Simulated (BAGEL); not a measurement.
# AsF3 (arsenic trifluoride) at HF/6-31G(d) (density fitting with cc-pvqz-jkfit, spherical functions)

What is the energy change on altering one bond length of AsF3 (arsenic trifluoride) at HF/6-31G* (density fitting with cc-pvqz-jkfit, spherical functions)? 

Program for the calculation: BAGEL 1.2.2.

4 further runs of the same task are left out: 3 that didn't finish, 1 set aside as unsound or not needed.

**Measured values to compare with.**

From NIST CCCBDB, for the gas: dipole moment 2.59 D.

The runs below are set against these values where they give the same quantity.

### Step 1. The system as given

The species is AsF3 (4 atoms), meant as a singlet with charge 0. SMILES: `F[As](F)F`. The shape is that of a PBE0-D4/def2-TZVP optimisation.

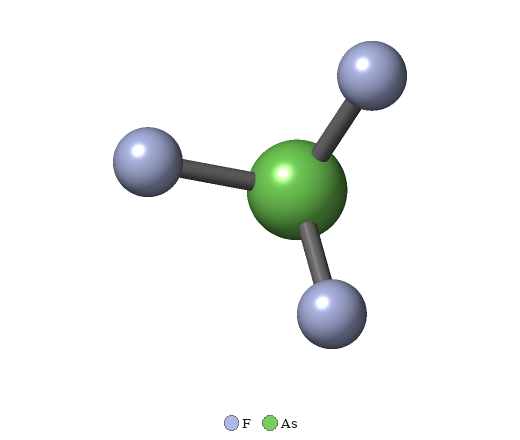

Viewed from a chosen angle; fluorine light blue, arsenic green.

### Step 2. The energy at HF/6-31G(d) (density fitting with cc-pvqz-jkfit, spherical functions)

The input, input.json:

```json
{ "bagel" : [

{
  "title" : "molecule",
  "basis" : "6-31gs.json",
  "df_basis" : "cc-pvqz-jkfit",
  "angstrom" : "true",
  "geometry" : [
    { "atom" : "F", "xyz" : [   -0.445870,    0.395590,    1.362650 ] },
    { "atom" : "As", "xyz" : [   -0.461950,   -0.457240,   -0.125630 ] },
    { "atom" : "F", "xyz" : [    1.203970,   -0.865930,   -0.112740 ] },
    { "atom" : "F", "xyz" : [   -0.296160,    0.927580,   -1.124280 ] }
  ]
},
{ "title" : "hf" },
{ "title" : "print", "file" : "orbitals.molden", "orbitals" : "true" }

]}
```

The basis set 6-31G* is read from a file made from the Basis Set Exchange's data (not shown).

The run is started by

```bash
$ BAGEL_NUM_THREADS=1 BAGEL input.json > input.out
```

Output:

```text
* using 1 threads per process

  ===============================================================
  ===============================================================

  *** Geometry ***

  { "atom" : "F", "xyz" : [     -0.842572,      0.747557,      2.575035 ] },
  { "atom" : "As", "xyz" : [     -0.872959,     -0.864058,     -0.237406 ] },
  { "atom" : "F", "xyz" : [      2.275174,     -1.636371,     -0.213048 ] },
  { "atom" : "F", "xyz" : [     -0.559661,      1.752872,     -2.124581 ] },

  Number of auxiliary basis functions:      536

  Since a DF basis is specified, we compute 2- and 3-index integrals:
    o Being stored without compression. Storage requirement is 0.023 GB

  Number of basis functions:       74
  Number of electrons      :       60

    * METHOD: MOLECULE                             0.27

  *** RHF ***

  === Nuclear Repulsion ===
   325.3400097067

      * DIIS with orbital gradients will be used.

  === RHF iteration (6-31gs.json) ===
      0      -2531.99211761          0.02473794           0.09
      1      -2532.15060953          0.01803927           0.09
      2      -2532.27666999          0.00123850           0.09
      3      -2532.27810970          0.00056183           0.09
      4      -2532.27837293          0.00014122           0.09
      5      -2532.27840539          0.00002651           0.09
      6      -2532.27840613          0.00000550           0.09
      7      -2532.27840615          0.00000101           0.09
      8      -2532.27840616          0.00000029           0.09
      9      -2532.27840616          0.00000009           0.09
     10      -2532.27840616          0.00000003           0.09
     11      -2532.27840616          0.00000001           0.09
     12      -2532.27840616          0.00000000           0.09
    * SCF iteration converged.

    * Permanent dipole moment:
           (    0.761538,     0.753813,     0.207137) a.u.

    * METHOD: HF                                   1.36

    * METHOD: PRINT                                0.01

  ===============================================================
```

Wall time 1.8 s (1 thread of Arm Neoverse V2, shared host); peak memory 0.12 GiB.

### Step 3. The distorted shape, same level

The input, calc.json:

```json
{ "bagel": [

{
  "title": "molecule",
  "basis": "6-31gs.json",
  "df_basis": "cc-pvqz-jkfit",
  "angstrom": true,
  "geometry": [
    { "atom": "F", "xyz": [   -0.443458,    0.523517,    1.585896 ] },
    { "atom": "As", "xyz": [   -0.461950,   -0.457240,   -0.125630 ] },
    { "atom": "F", "xyz": [    1.203970,   -0.865930,   -0.112740 ] },
    { "atom": "F", "xyz": [   -0.296160,    0.927580,   -1.124280 ] }
  ]
},
{
  "title": "hf"
},
{
  "title": "print",
  "file": "orbitals.molden",
  "orbitals": true
}

]}
```

The basis set 6-31G* is read from a file made from the Basis Set Exchange's data (not shown).

The run is started by

```bash
$ BAGEL_NUM_THREADS=1 BAGEL calc.json > calc.out
```

Output:

```text
* using 1 threads per process

  ===============================================================
  ===============================================================

  *** Geometry ***

  { "atom" : "F", "xyz" : [     -0.838014,      0.989304,      2.996909 ] },
  { "atom" : "As", "xyz" : [     -0.872959,     -0.864058,     -0.237406 ] },
  { "atom" : "F", "xyz" : [      2.275174,     -1.636371,     -0.213048 ] },
  { "atom" : "F", "xyz" : [     -0.559661,      1.752872,     -2.124581 ] },

  Number of auxiliary basis functions:      536

  Since a DF basis is specified, we compute 2- and 3-index integrals:
    o Being stored without compression. Storage requirement is 0.023 GB

  Number of basis functions:       74
  Number of electrons      :       60

    * METHOD: MOLECULE                             0.27

  *** RHF ***

  === Nuclear Repulsion ===
   310.9797114174

      * DIIS with orbital gradients will be used.

  === RHF iteration (6-31gs.json) ===
      0      -2531.91766562          0.02598600           0.10
      1      -2532.07374344          0.02066588           0.10
      2      -2532.24467563          0.00152176           0.10
      3      -2532.24668055          0.00074970           0.10
      4      -2532.24721959          0.00021573           0.10
      5      -2532.24728855          0.00009748           0.10
      6      -2532.24729647          0.00003626           0.09
      7      -2532.24729785          0.00000820           0.10
      8      -2532.24729790          0.00000477           0.10
      9      -2532.24729791          0.00000118           0.10
     10      -2532.24729791          0.00000058           0.09
     11      -2532.24729791          0.00000022           0.10
     12      -2532.24729791          0.00000010           0.10
     13      -2532.24729791          0.00000003           0.10
     14      -2532.24729791          0.00000001           0.10
     15      -2532.24729791          0.00000001           0.10
    * SCF iteration converged.

    * Permanent dipole moment:
           (    0.743735,     1.030268,     0.723715) a.u.

    * METHOD: HF                                   1.73

    * METHOD: PRINT                                0.01

  ===============================================================
```

It took 2.2 s on 1 thread of Arm Neoverse V2, shared host; peak memory 0.12 GiB.

### Step 4. What came out

At HF/6-31G* (density fitting with cc-pvqz-jkfit, spherical functions):

| quantity | value |
| --- | --- |
| first shape: total energy | -2532.27841 Eh |
| first shape: dipole moment | 2.77 D |
| first shape: HOMO energy | -13.08 eV |
| first shape: LUMO energy | 2.78 eV |
| first shape: HOMO–LUMO gap | 15.86 eV |
| distorted shape: total energy | -2532.24730 Eh |
| distorted shape: dipole moment | 3.72 D |
| distorted shape: HOMO energy | -13.41 eV |
| distorted shape: LUMO energy | 1.73 eV |
| distorted shape: HOMO–LUMO gap | 15.13 eV |
| energy change with the F1–As2 bond stretched from 1.715 to 1.973 Å | 0.846 eV |

**Reading.** With the F1–As2 bond stretched from 1.715 to 1.973 Å the energy rises by 0.85 eV (81.7 kJ/mol). The first shape isn't relaxed at this level, so the change isn't measured from a minimum. Experiment gives 2.59 D for the dipole moment (NIST CCCBDB), so the computed value is 0.18 D (7 %) too high.
